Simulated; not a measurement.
## Single-point calculation, with input and output: CH6Al2

The run: single-point calculation of CH6Al2. Method and program: RHF-CCSD(T), frozen core/def2-TZVPP.

The geometry comes from this level: PBE0-D4/def2-TZVP.

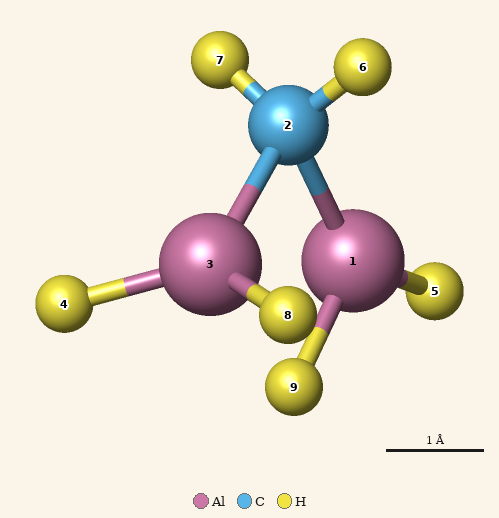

Figure 1. The structure (ball-and-stick view, seen at a tilt; atoms are numbered from 1 in the order of the input). Sticks mark near contacts.

**The input**
```yaml
crystal:
  periodic: [false, false, false]
  atoms:
    - {symbol: Al, position_ang: [-0.612718, 0.913795, 0.145190]}
    - {symbol: C, position_ang: [0.974235, -0.082361, -0.238698]}
    - {symbol: Al, position_ang: [0.561451, -1.116875, 1.408069]}
    - {symbol: H, position_ang: [1.251043, -0.673842, 2.771717]}
    - {symbol: H, position_ang: [-1.533805, 2.095002, -0.351142]}
    - {symbol: H, position_ang: [0.945398, -0.649113, -1.173359]}
    - {symbol: H, position_ang: [1.899914, 0.499023, -0.212307]}
    - {symbol: H, position_ang: [-0.243751, -2.481410, 1.264419]}
    - {symbol: H, position_ang: [-1.083231, 0.137314, 1.536127]}
basis:
  gaussian: {orbitals: def2-TZVPP}
correlation: {method: ccsd_t}
```

Machine: 2 threads of Arm Neoverse V2, 95 GiB of memory available, shared host.

Run as:
```bash
dft run in.yaml --threads 2 --pin off --events-out ev --progress --plain --max-ram 4352MiB
```

**What the program printed**
```
Functional definition: HF
  name "HF"
  cite "Fock, Z. Phys. 61, 126 (1930) doi:10.1007/BF01340294"
  parent pbe
  exchange = exact_x
  correlation = 0
1138 factors; integrals over basis functions are off by at most 1.4e-3 eV
mean field evaluation 1: about -14287.9422 eV, gradient 3.3e1 eV
mean field evaluation 2: about -14288.0642 eV, gradient 3.4e1 eV
mean field evaluation 4: about -14291.2627 eV, gradient 2.9e0 eV
mean field evaluation 8: about -14291.3076 eV, gradient 6.7e-2 eV
mean field evaluation 16: about -14290.3546 eV, gradient 1.7e1 eV
mean field -14291.30764820 eV, -525.1958690751 hartree, gradient 2.7e-6 eV, S^2 0.000000; 0 other end points of the search recorded, 0 dependent functions left out
11 core orbitals not correlated: weight in the atoms' cores, before any rotation towards them, 1.000 or more for the frozen orbitals, at most 0.000 for the correlated occupied ones
reference -14291.30764820 eV, -525.1958690751 hartree; 8, 8 occupied and 180, 180 virtual orbitals, 1138 factors
second order -9.53824847 eV of doubles, -0.00000000 eV of singles
cycle   1  -10.32842297 eV  change   -7.9e-1 eV  update   7.6e-2
cycle   2  -10.69296824 eV  change   -3.6e-1 eV  update   2.5e-2
cycle   3  -10.72886064 eV  change   -3.6e-2 eV  update   8.3e-3
cycle   4  -10.72594780 eV  change    2.9e-3 eV  update   2.6e-3
cycle   5  -10.72559057 eV  change    3.6e-4 eV  update   9.2e-4
cycle   6  -10.72538572 eV  change    2.0e-4 eV  update   2.9e-4
cycle   7  -10.72535707 eV  change    2.9e-5 eV  update   9.4e-5
cycle   8  -10.72538671 eV  change   -3.0e-5 eV  update   3.9e-5
cycle   9  -10.72538821 eV  change   -1.5e-6 eV  update   1.3e-5
perturbative correction -0.37415515 eV, -0.0137499483 hartree
Total energy: -14302.40719157 eV, -525.6037697703 hartree
```

**Key numbers**

- outcome: converged
- total energy: −14302.4072 eV
- mean-field energy: −14291.3076 eV
- CCSD correlation: −10.7254 eV
- (T) correction: −0.3742 eV
- T1 diagnostic: 0.011
- SCF solution under orbital rotations: stable
- wall time: 33 s (CPU time 64 s)
- peak memory: 2.1 GiB
